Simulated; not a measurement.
## How well the gap of ZrO2 (P4_2/nmc) can be computed

Wanted: the gap of ZrO2 (P4_2/nmc) by functionals, hybrids and G0W0, carried to the basis limit, with what remains uncertain.

Main program and level: unnamed code; density functionals, hybrids, G0W0, plane waves, PAW.

**1. Set-up**

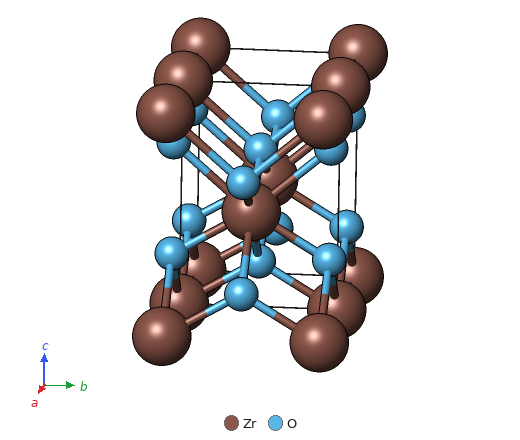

The starting structure, seen slightly off an axis (zirconium brown, oxygen blue). 2×1×1 cells are drawn. Some periodic images of atoms are drawn too.

The cell and positions come from the Crystallography Open Database and are kept as given unless a step says otherwise. This is not the form that ZrO2 usually takes at ambient conditions.

**2. PBE bands**

Levels along a band path, at the cheap level, show where the edges lie and whether the meshes to come will hold them.

This step: DFT, PBE, plane waves, PAW; PAW set soft_1.

input.yaml reads:

```yaml
crystal:
  lattice:
    - [3.5961, 0.0, 0.0]
    - [0.0, 3.5961, 0.0]
    - [0.0, 0.0, 5.177]
  atoms:
    - { symbol: Zr, position: [0.0, 0.0, 0.0] }
    - { symbol: Zr, position: [0.5, 0.5, 0.5] }
    - { symbol: O, position: [0.0, 0.5, 0.203] }
    - { symbol: O, position: [0.0, 0.5, 0.703] }
    - { symbol: O, position: [0.5, 0.0, 0.297] }
    - { symbol: O, position: [0.5, 0.0, 0.797] }
kpoints:
  mp_grid: { grid: [6, 6, 4] }
  band_path:
    path:
      - [[0.0, 0.0, 0.0], [0.0, 0.5, 0.0], [0.5, 0.5, 0.0], [0.0, 0.0, 0.0], [0.0, 0.0, 0.5], [0.0, 0.5, 0.5], [0.5, 0.5, 0.5], [0.0, 0.0, 0.5]]
      - [[0.0, 0.5, 0.0], [0.0, 0.5, 0.5]]
      - [[0.5, 0.5, 0.0], [0.5, 0.5, 0.5]]
    npoints: 10
hamiltonian:
  xc: pbe
  pseudopotentials: { kind: paw, paw: { folder: soft_1 } }
scf:
  occupations: { method: fermi_dirac, width: 0.02 }
  n_extra_bands: 6
output:
  eigenvalues: true
  write_density: true
  write_potential: true
  elf: true
  volumetric_format: npy
```

Command:

```
dft run input.yaml --threads 4 --pin off --max-ram 138240MiB --backend cuda --events-out ev --progress --plain --runs-dir out --devices 1 --max-vram 26GiB
```

Numbers of over 12 decimals in the logs are rounded to 6 here.

Output:

```text
scf.n_extra_bands = 6 over 24 filled bands (N_el = 48.0): the run solves 30 bands
GPUs: using 1 of 1 available (devices: 1).
Engine: dft, x86_64-unknown-linux-gnu
Pseudopotentials: kind: paw
Pseudopotential: Zr, paw, valence charge 12, recommended cutoff 420 eV (normal), soft_1/Zr.paw
Pseudopotential: O, paw, valence charge 6, recommended cutoff 420 eV (normal), soft_1/O.paw
Functional definition: PBE
  parameter kappa = 0.804
  parameter beta = 0.066725
  exchange = pbe_x(kappa = kappa, mu = beta*pi^2/3)
  correlation = pbe_c(beta = beta)
device memory: the entry about to start is reckoned to put 1.2 GiB on a device that reports 31.2 GiB free (of which the cap on the GPU budget leaves the run 26.0 GiB)
GPU FFT provider: cuFFT
GPU libraries: cuBLAS 13.8.2, cuFFT 12.4.0, cuSOLVER 12.3.4
Crystal: 6 atoms, lattice volume = 66.949 Å³
Basis set: ecut = 420 eV, 1297 PW (Γ)
Bands: 30, of which v1, the nominal top of the filled ones, is band 24 counted from 1 (23 counted from 0)
Symmetry: 16 space group operations
Space group: P42/nmc (ITA 137), of the structure as read, at distance tolerance 4.1e-5 Å
k-points: 30 of 144
Non-local potential: Zr, projectors of the file, l = 0: 3, l = 1: 2, l = 2: 2, l = 3: 1
Non-local potential: O, projectors of the file, l = 0: 2, l = 1: 2, l = 2: 1
PAW form: soft (Blöchl's): semilocal exchange-correlation on the pseudo side does not see the compensation charge
PAW one-centre angular grid: Zr, 590 points (default); XC on 64 Gauss nodes
PAW one-centre angular grid: O, 110 points (default); XC on 64 Gauss nodes
Initial density: superposition of atomic densities (chi_scale 0.1, normalization cell, long waves kept (reshape's long-wave potential 0.00 eV rms))
Initial wavefunctions: pseudopotential atomic-orbital guess
GPU buffer pool allocated for 22500 grid points (all kernels)
GPU transforms: local potential and band sums: pruned to the plane-wave sphere, on 25×25×36
Functional: x = pbe(κ = 0.804, μ = 0.219515), c = pbe(β = 0.066725)
SCF iter   1: F=—  HF=-10648.066579 eV  |F-HF|=—  |Δ(HF+E_count)|=         —  Δρ=5.97e-2  dr2=2.22e0  ethr=3.10e-3  ⟨swp⟩=5.9  Hψ=3722  notcnv=0
preconditioner: auto → Resta (q_TF=auto, 2.581 Å⁻¹)  ε∞=4.2  [insulator: Δε(μ)=4.253 eV  Ē_g=16.939 eV  σ=0.020 eV  W_gap=1.00  n_scr=20 (ndim 8)  ℏωp=30.1 eV  f_vac=0.000  D(μ)=0.00/eV (n_scr^D=0)  ε∞_Penn≈4.2]
SCF iter   2: F=—  HF=-10647.873107 eV  |F-HF|=—  |Δ(HF+E_count)|=   1.93e-1  Δρ=3.41e-2  dr2=5.39e-1  ethr=3.10e-3  ⟨swp⟩=2.3  Hψ=1568  notcnv=0  defer=56
SCF iter   3: F=—  HF=-10647.878331 eV  |F-HF|=—  |Δ(HF+E_count)|=   5.22e-3  Δρ=1.46e-2  dr2=1.74e-1  ethr=1.12e-3  ⟨swp⟩=2.1  Hψ=1323  notcnv=0  defer=60
SCF iter   4: F=—  HF=-10647.869616 eV  |F-HF|=—  |Δ(HF+E_count)|=   8.72e-3  Δρ=3.23e-3  dr2=6.31e-3  ethr=3.62e-4  ⟨swp⟩=2.0  Hψ=1440  notcnv=0  defer=60
SCF iter   5: F=—  HF=-10647.875597 eV  |F-HF|=—  |Δ(HF+E_count)|=   5.98e-3  Δρ=6.39e-4  dr2=2.53e-4  ethr=1.31e-5  ⟨swp⟩=2.0  Hψ=1315  notcnv=0  defer=60
SCF iter   6: F=—  HF=-10647.875883 eV  |F-HF|=—  |Δ(HF+E_count)|=   2.86e-4  Δρ=1.38e-4  dr2=8.98e-6  ethr=5.28e-7  ⟨swp⟩=2.4  Hψ=1446  notcnv=0  defer=60
SCF iter   7: F=—  HF=-10647.875938 eV  |F-HF|=—  |Δ(HF+E_count)|=   5.51e-5  Δρ=1.63e-5  dr2=9.51e-8  ethr=2.08e-10  ⟨swp⟩=7.5  Hψ=3854  notcnv=0
SCF iter   8: F=-10647.875939 eV  HF=-10647.875939 eV  |F-HF|=7.73e-9  |Δ(HF+E_count)|=   4.34e-7  Δρ=2.22e-6  dr2=1.54e-9  ethr=1.98e-10  ⟨swp⟩=1.8  Hψ=2857  notcnv=0
SCF 1 converged in 8 iterations: F = -10647.875939 eV  dr2 = 1.54e-9
[...]
device memory: the entry about to start is reckoned to put 2.5 GiB on a device that reports 31.1 GiB free (of which the cap on the GPU budget leaves the run 26.0 GiB)
NSCF: frozen V_eff on 93 k-points, pencils in batches of 32, up to order 132
SCF converged after 8 iterations
Free energy (F): -10647.875939 eV
Harris-Foulkes:  -10647.875939 eV  (|F-HF|=7.73e-9)
Internal energy: -10647.875939 eV  (E = F + TS)
E sigma→0 (E₀):  -10647.875939 eV
Fermi energy:    13.297099 eV
--- Per-component energies (eV) ---
  E_band       = -138.526484
  E_kinetic    = 1313.153124
  E_local      = -2271.389211  (includes V_loc(G=0)·N_el)
  E_nonlocal   = 353.002097
  E_hartree    = 782.456362
  E_xc         = -600.686844
  E_vxc        = -737.499555  (∫ρ·V_xc dr)
  E_paw        = -6577.544146  (= ΣΔE_a)
  E_vpaw       = -360.708965  (= ΣTr[D̂ρ^β])
  E_aug_tail   = 0.003083  (compensation charges beyond the density's cutoff)
  E_ewald      = -3646.870405
  E_smearing   = -0.000000  (= −TS)
  E_closure    = 0.000000  (closes the sum)
  Σ components = -10647.875939   (vs F -10647.875939, Δ=0.00e0)
--- Band table (eV; the first three rows and the last of 30) ---
  k-point 0: bands = [... 20 lower, 10.7261, 11.1513, 11.1513, 11.1525, 15.2874, 15.8091, 16.3963, 16.5369, ... 2 higher]
  k-point 1: bands = [... 20 lower, 10.4524, 10.4524, 11.1948, 11.1948, 15.4442, 16.0376, 16.3215, 16.4661, ... 2 higher]
  k-point 2: bands = [... 20 lower, 10.7685, 10.7685, 11.2379, 11.2379, 15.8543, 15.8543, 16.4266, 16.4266, ... 2 higher]
  k-point 29: bands = [... 20 lower, 9.8833, 9.8833, 11.2333, 11.2333, 16.4406, 16.4406, 16.8489, 16.8489, ... 2 higher]
```

Elapsed: 3.4 s, on 1 × NVIDIA H100 80GB HBM3 (shared by 3 runs) with 4 threads of AMD EPYC 7R13 (Zen 3), shared host; peak memory 0.92 GiB; 3.3 s of CPU time.

Numbers from this step:

* filled bands: 24
* gap: 4.019 eV
* valence top at: k = (0.200, 0.200, 0.000)
* conduction bottom at: Γ
* least direct gap: 4.135 eV

The gap is indirect, with the least direct gap 0.12 eV higher.

Electronic bands along the path, in eV, zero at the top of the highest nominally filled band:

```
    point  band 21  band 22  band 23  band 24  band 25  band 26  band 27  band 28
        Γ    -0.54    -0.12    -0.12    -0.12     4.02     4.54     5.13     5.27
        X    -1.44    -1.44    -0.11    -0.11     4.44     4.44     5.38     5.38
        M    -0.86    -0.86    -0.29    -0.29     5.13     5.13     5.33     5.33
        Γ    -0.54    -0.12    -0.12    -0.12     4.02     4.54     5.13     5.27
        Z    -0.50    -0.50    -0.03    -0.03     4.59     4.59     5.16     5.16
        R    -1.28    -1.28    -0.90    -0.90     4.56     4.56     4.82     4.82
        A    -1.39    -1.39    -0.04    -0.04     5.17     5.17     5.58     5.58
        Z    -0.50    -0.50    -0.03    -0.03     4.59     4.59     5.16     5.16
jump to X    -1.44    -1.44    -0.11    -0.11     4.44     4.44     5.38     5.38
        R    -1.28    -1.28    -0.90    -0.90     4.56     4.56     4.82     4.82
jump to M    -0.86    -0.86    -0.29    -0.29     5.13     5.13     5.33     5.33
        A    -1.39    -1.39    -0.04    -0.04     5.17     5.17     5.58     5.58
```

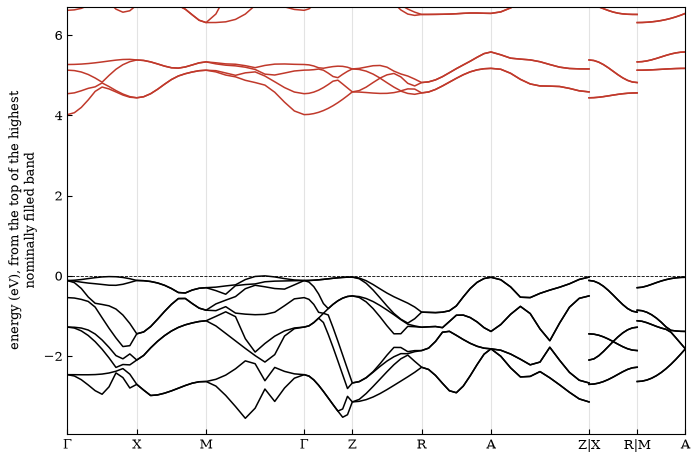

Electronic bands along the path; lines of filled and empty bands in two colours.

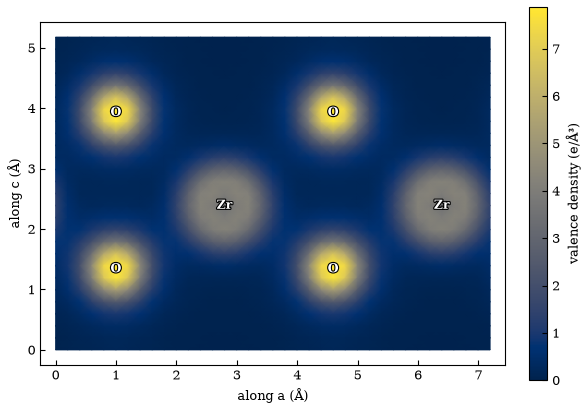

Valence density in the ac plane at fractional y = 0.000, with atoms of Zr and O within 0.2 Å of it. It is the smooth field of the valence electrons, not physical close to the nuclei. The map starts off the cell's origin, so that atoms lie inside it.

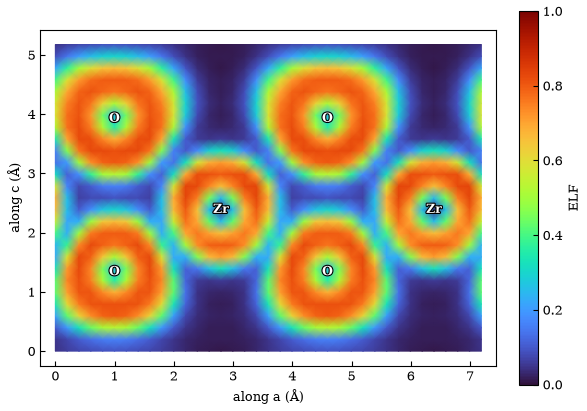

ELF in the ac plane at fractional y = 0.000, with atoms of Zr and O within 0.2 Å of it. It is the smooth field of the valence electrons, not physical close to the nuclei. The map starts off the cell's origin, so that atoms lie inside it.

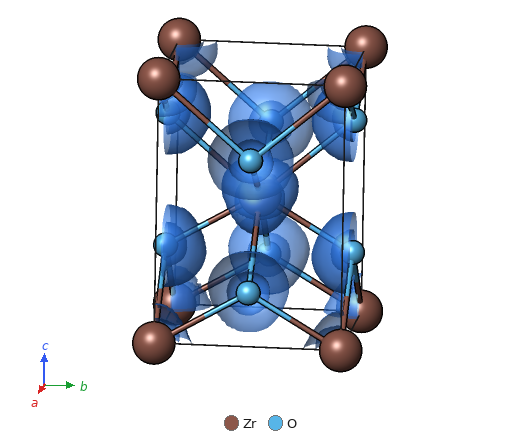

Surface of ELF = 0.75.

**3. PBE+SOC**

Spin-orbit coupling can split or shift the edges; a non-collinear run measures by how much.

This step: DFT, PBE with spin-orbit coupling, plane waves, PAW; PAW set soft_1.

input.yaml, the sections that differ from step 2:

```yaml
kpoints:
  mp_grid: { grid: [6, 6, 4] }
  band_path:
    path:
      - [0.0, 0.0, 0.0]
      - [0.0, 0.5, 0.0]
      - [0.5, 0.5, 0.0]
      - [0.0, 0.0, 0.5]
      - [0.0, 0.5, 0.5]
      - [0.5, 0.5, 0.5]
      - [0.2, 0.2, 0.0]
    npoints: 1
hamiltonian:
  xc: pbe
  pseudopotentials: { kind: paw_fr, paw: { folder: soft_1 } }
scf:
  occupations: { method: fixed }
  n_extra_bands: 12
magnetization:
  noncollinear: true
  spin_orbit: true
# crystal, output: as in step 2
```

Output:

```text
[...]
GPUs: using 1 of 1 available (devices: 1).
[...]
non-collinear run that drives no moment, with spin-orbit: no starting moment large enough to seed its density (crystal.atoms[].spin), no starting occupations that ask for one, no magnetisation constraint and no magnetic field, so the semilocal B_xc is pinned to zero
[...]
GPU FFT provider: cuFFT
[...]
k-point 0: bands = [... 44 lower, 11.1601, 11.1601, 11.1693, 11.1693, 15.2894, 15.2894, 15.8105, 15.8105, ... 8 higher]
  k-point 1: bands = [... 44 lower, 11.1883, 11.1883, 11.2023, 11.2023, 15.4462, 15.4462, 16.0389, 16.0389, ... 8 higher]
  k-point 2: bands = [... 44 lower, 11.2387, 11.2387, 11.2387, 11.2387, 15.8561, 15.8561, 15.8561, 15.8561, ... 8 higher]
  k-point 29: bands = [... 44 lower, 11.2335, 11.2335, 11.2335, 11.2335, 16.4393, 16.4393, 16.4393, 16.4393, ... 8 higher]
[key lines of the parts left out:]
SCF converged after 8 iterations
Magnetization: |M| = 0.0000 μB,  M = (+0.0000, +0.0000, +0.0000) μB
Free energy (F): -10649.590702 eV
Fermi energy:    11.256694 eV
```

Wall time 11 s (1 × NVIDIA H100 80GB HBM3 (shared by 3 runs) with 4 threads); peak memory 0.96 GiB.

Numbers from this step:

| Property | Result |
| --- | --- |
| gap | 4.018 eV |
| valence top at | k = (0.200, 0.200, 0.000) |
| conduction bottom at | Γ |
| least direct gap | 4.120 eV |

The gap is that of PBE.

**4. HSE06**

The screened hybrid is the usual rung above semilocal functionals: a quarter of exact exchange, cut off beyond a few ångström.

This step: DFT, HSE06, plane waves, PAW; PAW set soft_1.

input.yaml, as its differences from that of step 3:

```diff
@@ -13,3 +13,3 @@
 kpoints:
-  mp_grid: { grid: [6, 6, 4] }
+  mp_grid: { grid: [4, 4, 4] }
   band_path:
@@ -25,15 +25,8 @@
 hamiltonian:
-  xc: pbe
-  pseudopotentials: { kind: paw_fr, paw: { folder: soft_1 } }
+  xc: hse06
+  pseudopotentials: { kind: paw, paw: { folder: soft_1 } }
 scf:
   occupations: { method: fixed }
-  n_extra_bands: 12
-magnetization:
-  noncollinear: true
-  spin_orbit: true
+  n_extra_bands: 6
 output:
   eigenvalues: true
-  write_density: true
-  write_potential: true
-  elf: true
-  volumetric_format: npy
```

Output:

```text
[...]
GPUs: using 1 of 1 available (devices: 1).
[...]
davidson cushion auto → on  (no smearing: the cushion is to keep the highest requested band from converging to the state above it; pin scf.eigensolver.cushion to override)
[...]
GPU FFT provider: cuFFT
GPU libraries: cuBLAS 13.8.2, cuFFT 12.4.0, cuSOLVER 12.3.4
Crystal: 6 atoms, lattice volume = 66.949 Å³
Basis set: ecut = 420 eV, 1297 PW (Γ)
[...]
Fermi energy:    10.206437 eV
[...]
--- Band table (eV; the first three rows and the last of 18) ---
  k-point 0: bands = [... 20 lower, 9.6953, 10.0806, 10.1119, 10.1119, 15.8872, 16.3880, 17.0373, 17.2866, ... 2 higher]
  k-point 1: bands = [... 20 lower, 9.3231, 9.3231, 10.1592, 10.1592, 16.0615, 16.6415, 17.0432, 17.1241, ... 2 higher]
  k-point 2: bands = [... 20 lower, 9.6487, 9.6487, 10.2064, 10.2064, 16.5189, 16.5189, 17.0808, 17.0808, ... 2 higher]
  k-point 17: bands = [... 20 lower, 8.7560, 8.7560, 10.2016, 10.2016, 17.1497, 17.1497, 17.5264, 17.5264, ... 2 higher]
[key lines of the parts left out:]
Free energy (F): -10652.233228 eV
```

Run time: 11 s. Hardware: 1 × NVIDIA H100 80GB HBM3 (shared by 3 runs) with 4 threads; peak memory 1.3 GiB; 19 s of CPU time.

Numbers from this step:

```
gap                  : 5.681 eV
valence top at       : Z
conduction bottom at : Γ
least direct gap     : 5.775 eV
```

The gap stands +1.66 eV against PBE, and the valence top moves to (0.000, 0.000, 0.500).

**5. HSE06+SOC**

This step: DFT, HSE06 with spin-orbit coupling, plane waves, PAW; PAW set soft_1.

input.yaml, as its differences from that of step 4:

```diff
@@ -26,6 +26,9 @@
   xc: hse06
-  pseudopotentials: { kind: paw, paw: { folder: soft_1 } }
+  pseudopotentials: { kind: paw_fr, paw: { folder: soft_1 } }
 scf:
   occupations: { method: fixed }
-  n_extra_bands: 6
+  n_extra_bands: 12
+magnetization:
+  noncollinear: true
+  spin_orbit: true
 output:
```

Output:

```text
[...]
GPUs: using 1 of 1 available (devices: 1).
[...]
GPU FFT provider: cuFFT
GPU libraries: cuBLAS 13.8.2, cuFFT 12.4.0, cuSOLVER 12.3.4
Crystal: 6 atoms, lattice volume = 66.949 Å³
Basis set: ecut = 420 eV, 1297 PW (Γ)
Bands: 60, of which v1, the nominal top of the filled ones, is band 48 counted from 1 (47 counted from 0)
Symmetry: 16 space group operations + 16 with time reversal
[...]
--- Band table (eV; the first three rows and the last of 18) ---
  k-point 0: bands = [... 44 lower, 10.1186, 10.1186, 10.1227, 10.1227, 15.8895, 15.8895, 16.3898, 16.3898, ... 8 higher]
  k-point 1: bands = [... 44 lower, 10.1522, 10.1522, 10.1682, 10.1682, 16.0639, 16.0639, 16.6431, 16.6431, ... 8 higher]
  k-point 2: bands = [... 44 lower, 10.2078, 10.2078, 10.2078, 10.2078, 16.5211, 16.5211, 16.5211, 16.5211, ... 8 higher]
  k-point 17: bands = [... 44 lower, 10.2021, 10.2021, 10.2021, 10.2021, 17.1488, 17.1488, 17.1488, 17.1488, ... 8 higher]
[key lines of the parts left out:]
Magnetization: |M| = 0.0000 μB,  M = (+0.0000, +0.0000, +0.0000) μB
Free energy (F): -10650.347594 eV
Fermi energy:    10.207791 eV
```

It took 38 s on 1 × NVIDIA H100 80GB HBM3 (shared by 3 runs) with 4 threads; peak memory 1.8 GiB; 81 s of CPU time.

This step gave:

```
gap                  : 5.680 eV
valence top at       : k = (0.200, 0.200, 0.000)
conduction bottom at : Γ
least direct gap     : 5.767 eV
```

The gap is that of HSE06.

**6. G0W0, 6×6×4 mesh, 175 empty bands, screening to 110 eV, hard PAW files**

Now the one-shot GW correction: screening in the RPA, then the self-energy of the levels asked for. This step takes hard PAW files.

This step: G0W0 on PBE, plane waves, PAW.

input.yaml reads:

```yaml
crystal:
  lattice:
    - [3.5961, 0.0, 0.0]
    - [0.0, 3.5961, 0.0]
    - [0.0, 0.0, 5.177]
  atoms:
    - { symbol: Zr, position: [0.0, 0.0, 0.0] }
    - { symbol: Zr, position: [0.5, 0.5, 0.5] }
    - { symbol: O, position: [0.0, 0.5, 0.203] }
    - { symbol: O, position: [0.0, 0.5, 0.703] }
    - { symbol: O, position: [0.5, 0.0, 0.297] }
    - { symbol: O, position: [0.5, 0.0, 0.797] }
kpoints:
  mp_grid: { grid: [6, 6, 4] }
hamiltonian:
  xc: pbe
  pseudopotentials: { kind: paw, source: dft }
scf:
  occupations: { method: fixed }
gw:
  n_empty_bands: 175
  ecut_chi: 110.0
  qp_bands: [v2, c2]
  qp_kpoints: band_edges
  screening: { model: contour_deformation }
```

Output:

```text
GPUs: using 1 of 1 available (devices: 1).
[...]
GPU FFT provider: cuFFT
GPU libraries: cuBLAS 13.8.2, cuFFT 12.4.0, cuSOLVER 12.3.4
Crystal: 6 atoms, lattice volume = 66.949 Å³
Basis set: ecut = 930 eV, 4265 PW (Γ)
Bands: 30, of which v1, the nominal top of the filled ones, is band 24 counted from 1 (23 counted from 0)
Symmetry: 16 space group operations
[...]
k-points: 30 of 144
[...]
1    26     15.9930   -11.3517    -5.0357   -17.3966  0.7937    17.0138    17.0022  root
[...]
29    23     11.1903   -26.1806     4.5338   -21.2588  0.7629    10.8006    10.8023  root
    29    24     11.1903   -26.1806     4.5338   -21.2588  0.7629    10.8006    10.8023  root
    29    25     16.4009   -11.4214    -5.7124   -18.2799  0.7851    17.5650    17.5470  root
    29    26     16.4009   -11.4214    -5.7124   -18.2799  0.7851    17.5650    17.5470  root
[key lines of the parts left out:]
SCF converged after 8 iterations
Free energy (F): -10649.101812 eV
Fermi energy:    11.213042 eV
```

Elapsed: 40 s, on 1 × NVIDIA H100 80GB HBM3 (shared by 3 runs) with 4 threads; peak memory 1.7 GiB.

Numbers from this step:

```
bands summed                                 : 199
RPA ε∞ on this mesh (eigenvalues)            : 4.965, 5.553, 5.553
plane waves in the screening matrix          : 173
G0W0 gap on the mesh                         : 5.457 eV
k of the valence top                         : -0.5, -0.5, -0.5
k of the conduction bottom                   : 0, 0, 0
starting gap on the mesh                     : 4.027 eV
least direct G0W0 gap on the computed points : 5.570 eV
```

The gap on the mesh goes from 4.03 eV to 5.46 eV, a correction of +1.43 eV, though a band edge has moved to another state.

**7. G0W0, 6×6×4 mesh, 398 empty bands, screening to 190 eV, hard PAW files**

Another rung: the empty bands reach about as high as the screening cutoff, so the two stay in balance.

input.yaml, as its differences from that of step 6:

```diff
@@ -20,4 +20,4 @@
 gw:
-  n_empty_bands: 175
-  ecut_chi: 110.0
+  n_empty_bands: 398
+  ecut_chi: 190.0
   qp_bands: [v2, c2]
```

Output:

```text
GPUs: using 1 of 1 available (devices: 1).
[...]
GPU FFT provider: cuFFT
GPU libraries: cuBLAS 13.8.2, cuFFT 12.4.0, cuSOLVER 12.3.4
Crystal: 6 atoms, lattice volume = 66.949 Å³
Basis set: ecut = 930 eV, 4265 PW (Γ)
Bands: 30, of which v1, the nominal top of the filled ones, is band 24 counted from 1 (23 counted from 0)
Symmetry: 16 space group operations
[...]
k-points: 30 of 144
[...]
1    26     15.9930   -11.3517    -5.2515   -17.3966  0.7917    16.7934    16.7864  root
[...]
29    23     11.1903   -26.1806     4.2067   -21.2588  0.7582    10.4694    10.4752  root
    29    24     11.1903   -26.1806     4.2067   -21.2588  0.7582    10.4694    10.4752  root
    29    25     16.4009   -11.4214    -5.9296   -18.2799  0.7830    17.3415    17.3299  root
    29    26     16.4009   -11.4214    -5.9296   -18.2799  0.7830    17.3415    17.3299  root
[key lines of the parts left out:]
SCF converged after 8 iterations
Free energy (F): -10649.101812 eV
Fermi energy:    11.213042 eV
```

Run time: 85 s. Hardware: 1 × NVIDIA H100 80GB HBM3 (shared by 3 runs) with 4 threads; peak memory 2.7 GiB; 2.7 min of CPU time.

This step gave:

```
bands summed                                 : 422
RPA ε∞ on this mesh (eigenvalues)            : 4.936, 5.493, 5.493
plane waves in the screening matrix          : 379
G0W0 gap on the mesh                         : 5.592 eV
k of the valence top                         : 0.1667, 0.1667, 0
k of the conduction bottom                   : 0, 0, 0
starting gap on the mesh                     : 4.027 eV
least direct G0W0 gap on the computed points : 5.702 eV
```

Against the run with 6×6×4 mesh, 175 empty bands, screening to 110 eV, hard PAW files, the gap moves by +0.14 eV.

(Part 1 of 2 ends here.)

[Paths, hosts, dates, memory and timing lines, banners, echoed tables and standing remarks are left out of the program output.]

[Logs are printed without paths, hosts, clocks, repeated set-up lines and the standing remarks that a program may print on its own settings, such as how far it seeks lower states.]

[Runs of the session that timed out or met a known fault of the program may be left out.]

[Cells called generated may have been cut or substituted from an entry of the Crystallography Open Database or the Materials Project.]

[Hosts, paths, dates, database ids (printed as entryN), source tags and the programs' standing remarks are cut or masked in the printed files.]
